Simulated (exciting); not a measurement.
## Electron–core-hole interaction in the Sc K spectrum of RbScS2

Aim: the Sc K absorption edge of RbScS2 with the electron–hole interaction treated explicitly, and what each term of the kernel does.

Method: X-ray absorption, core-level Bethe-Salpeter equation, exchange and statically screened direct term, Tamm-Dancoff, all-electron LAPW+lo PBEsol, in exciting sodium.

### Step 1. The starting structure

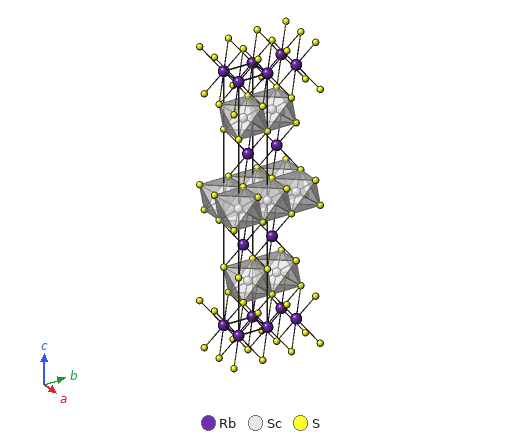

The starting structure, seen slightly off an axis (rubidium purple, scandium white, sulfur yellow). 1×2×1 cells are drawn. This picture shows the conventional cell, with its axes. Some periodic images of atoms are drawn too.

Structure file:

```xyz
4
Lattice="1.9149 1.1056 7.5520 -1.9149 1.1056 7.5520 0.0000 -2.2112 7.5520" Properties=species:S:1:pos:R:3 pbc="T T T"
Rb    0.0000    0.0000    0.0000
Sc    0.0000    0.0000   11.3280
S     0.0000    0.0000   17.4879
S     0.0000    0.0000    5.1681
```

Differences between curves are given as r.m.s. difference over r.m.s. height.

### Step 2. Ground state

The species files are the program's own, with muffin-tin radii set in the input.

File input.xml:

```
<input>
  <title>RbScS2</title>
  <structure speciespath="." autormt="false" epslat="1.0e-5">
    <crystal>
      <basevect>3.6187310417 2.0892753411 14.2712116906</basevect>
      <basevect>-3.6187310417 2.0892753411 14.2712116906</basevect>
      <basevect>0.0000000000 -4.1785506821 14.2712116906</basevect>
    </crystal>
    <species speciesfile="Rb.xml" rmt="2.464">
      <atom coord="0.0000000000 0.0000000000 0.0000000000"/>
    </species>
    <species speciesfile="Sc.xml" rmt="2.300">
      <atom coord="0.5000000000 0.5000000000 0.5000000000"/>
    </species>
    <species speciesfile="S.xml" rmt="2.300">
      <atom coord="0.7718900000 0.7718900000 0.7718900000"/>
      <atom coord="0.2281100000 0.2281100000 0.2281100000"/>
    </species>
  </structure>
  <groundstate do="fromscratch" xctype="GGA_PBE_SOL" ngridk="3 3 3" rgkmax="7" gmaxvr="14" nempty="8" swidth="0.001" maxscl="100" epsengy="1e-5"/>
</input>
```

Launch:

```
$ OMP_NUM_THREADS=1 mpirun -n 2 exciting
```

What it wrote:

```text
EXCITING SODIUM started
********************************************************************************
* Ground-state run starting from atomic densities                              *
********************************************************************************
+ Starting initialization                                                      +
 Lattice vectors (cartesian) :
      3.6187310417      2.0892753411     14.2712116906
     -3.6187310417      2.0892753411     14.2712116906
      0.0000000000     -4.1785506821     14.2712116906
 Reciprocal lattice vectors (cartesian) :
      0.8681475958      0.5012252481      0.1467566418
     -0.8681475958      0.5012252481      0.1467566418
      0.0000000000     -1.0024504962      0.1467566418
 Unit cell volume                           :     647.3871621027
 Brillouin zone volume                      :       0.3831559042
 Species :    1 (Rb)
     parameters loaded from                 :    Rb.xml
     name                                   :    rubidium
     nuclear charge                         :     -37.00000000
     electronic charge                      :      37.00000000
     atomic mass                            :  155798.26850000
     muffin-tin radius                      :       2.46400000
     # of radial points in muffin-tin       :     400
     atomic positions (lattice) :
       1 :   0.00000000  0.00000000  0.00000000
 Species :    2 (Sc)
     parameters loaded from                 :    Sc.xml
     name                                   :    scandium
     nuclear charge                         :     -21.00000000
     electronic charge                      :      21.00000000
     atomic mass                            :   81949.61067000
     muffin-tin radius                      :       2.30000000
     # of radial points in muffin-tin       :     350
     atomic positions (lattice) :
       1 :   0.50000000  0.50000000  0.50000000
 Species :    3 (S)
     parameters loaded from                 :    S.xml
     name                                   :    sulphur
     nuclear charge                         :     -16.00000000
     electronic charge                      :      16.00000000
     atomic mass                            :   58452.74216000
     muffin-tin radius                      :       2.30000000
     # of radial points in muffin-tin       :     300
     atomic positions (lattice) :
       1 :   0.77189000  0.77189000  0.77189000
       2 :   0.22811000  0.22811000  0.22811000
 Total number of atoms per unit cell        :       4
 Spin treatment                             :    spin-unpolarised
 Number of Bravais lattice symmetries       :      12
 Number of crystal symmetries               :      12
 k-point grid                               :       3    3    3
 Total number of k-points                   :       6
 k-point set is reduced with crystal symmetries
 R^MT_min * |G+k|_max (rgkmax)              :       7.00000000
 Species with R^MT_min                      :       2 (Sc)
 Maximum |G+k| for APW functions            :       3.04347826
 Maximum |G| for potential and density      :      14.00000000
 G-vector grid sizes                        :      72    72    72
 Total number of G-vectors                  :   29925
 Maximum angular momentum used for
     APW functions                          :       8
     computing H and O matrix elements      :       8
     potential and density                  :       8
     inner part of muffin-tin               :       2
 Total nuclear charge                       :     -90.00000000
 Total electronic charge                    :      90.00000000
 Total core charge                          :      58.00000000
 Total valence charge                       :      32.00000000
 Number of empty states                     :       8
 Total number of valence states             :      25
 Maximum Hamiltonian size                   :     352
 Maximum number of plane-waves              :     323
 Total number of local-orbitals             :      29
 Exchange-correlation type                  :      22
     PBEsol, Phys. Rev. Lett. 100, 136406 (2008)
     Generalised gradient approximation (GGA)
 Smearing scheme                            :    Gaussian
 Smearing width                             :       0.00100000
 Using multisecant Broyden potential mixing
+ Ending initialization                                                        +
********************************************************************************
* Groundstate module started                                                   *
********************************************************************************
 Output level for this task is set to normal
+ Self-consistent loop started                                                 +
 Density and potential initialised from atomic data
+ SCF iteration number :    1                                                  +
 Total energy                               :     -4539.09402607
 _______________________________________________________________
 Fermi energy                               :         0.14993317
 Kinetic energy                             :      4635.99775697
 Coulomb energy                             :     -8987.77038316
 Exchange energy                            :      -182.76061322
 Correlation energy                         :        -4.56078665
 DOS at Fermi energy (states/Ha/cell)       :         0.00000000
 Electron charges :
     core                                   :        58.00000000
     core leakage                           :         0.00027439
     valence                                :        32.00000000
     interstitial                           :         5.90675812
     charge in muffin-tin spheres :
                  atom     1    Rb          :        35.12367432
                  atom     2    Sc          :        18.60181666
                  atom     3     S          :        15.18387545
                  atom     4     S          :        15.18387545
     total charge in muffin-tins            :        84.09324188
     total charge                           :        90.00000000
 Estimated fundamental gap                  :         0.11425970
        valence-band maximum at    1      0.0000  0.0000  0.0000
     conduction-band minimum at    6      0.6667  0.3333  0.3333
[... further iterations ...]
| Convergence targets achieved. Performing final SCF iteration                 +
 Total energy                               :     -4540.35065606
 _______________________________________________________________
 Fermi energy                               :         0.17111345
 Kinetic energy                             :      4634.28398798
 Coulomb energy                             :     -8987.38519639
 Exchange energy                            :      -182.68360075
 Correlation energy                         :        -4.56584691
 DOS at Fermi energy (states/Ha/cell)       :         0.00000000
 Electron charges :
     core                                   :        58.00000000
     core leakage                           :         0.00027204
     valence                                :        32.00000000
     interstitial                           :         6.18889813
     charge in muffin-tin spheres :
                  atom     1    Rb          :        35.20752813
                  atom     2    Sc          :        18.87244778
                  atom     3     S          :        14.86556298
                  atom     4     S          :        14.86556298
     total charge in muffin-tins            :        83.81110187
     total charge                           :        90.00000000
 Estimated fundamental gap                  :         0.06697160
        valence-band maximum at    1      0.0000  0.0000  0.0000
     conduction-band minimum at    6      0.6667  0.3333  0.3333
+ Self-consistent loop stopped                                                 +
 STATE.OUT is written
********************************************************************************
* Groundstate module stopped                                                   *
********************************************************************************
 Total time spent (seconds)                 :        36.99
- CAUTION! Warnings have been written in file WARNING.OUT !                    -
| EXCITING SODIUM stopped                                                      =
```

Wall time 39 s (2 MPI ranks of Arm Neoverse V1, shared host).

The warnings file holds hints only, no warning.

The mesh shows a gap of 1.82 eV. Core levels (Dirac, from the valence top):

```csv
atom,level,energy (eV)
Sc,1s1/2,-4385.0
Sc,2s1/2,-467.8
Sc,2p1/2,-385.2
Sc,2p3/2,-380.6
```

### Step 3. A richer basis for the empty states

Each species file gets more local orbitals, built from u and its energy derivative at 0.15 Ha and u at 0.9 Ha.

input.xml is that of step 2.

File SPECIES.xml, added lines:

```
<lo l="L">  <!-- L = 0, 1, 2 -->
  <wf matchingOrder="0" trialEnergy="0.1500" searchE="false"/>
  <wf matchingOrder="1" trialEnergy="0.1500" searchE="false"/>
  <wf matchingOrder="0" trialEnergy="0.9000" searchE="false"/>
</lo>
```

Launch:

```
$ OMP_NUM_THREADS=1 mpirun -n 2 exciting
```

What it wrote:

```text
EXCITING SODIUM started
********************************************************************************
* Ground-state run starting from atomic densities                              *
********************************************************************************
+ Starting initialization                                                      +
[... lattice and species ...]
 Spin treatment                             :    spin-unpolarised
 Number of Bravais lattice symmetries       :      12
[...]
+ Self-consistent loop stopped                                                 +
 STATE.OUT is written
********************************************************************************
* Groundstate module stopped                                                   *
********************************************************************************
 Total time spent (seconds)                 :        39.57
- CAUTION! Warnings have been written in file WARNING.OUT !                    -
| EXCITING SODIUM stopped                                                      =
[key lines of the parts left out:]
Total energy                               :     -4540.35139413
Fermi energy                               :         0.17142264
```

It took 40 s on 2 MPI ranks.

Against the first ground state the total energy moves by -5 meV an atom and the gap by 0.00 eV.

[end of part 1 of 3]

[Banner, clock and machine lines of the logs are left out without a mark of their own.]

[Logs are printed without paths, hosts, clocks, repeated set-up lines and the standing remarks that a program may print on its own settings, such as how far it seeks lower states.]

[Hosts, paths, dates, database ids (printed as entryN), source tags and the programs' standing remarks are cut or masked in the printed files.]
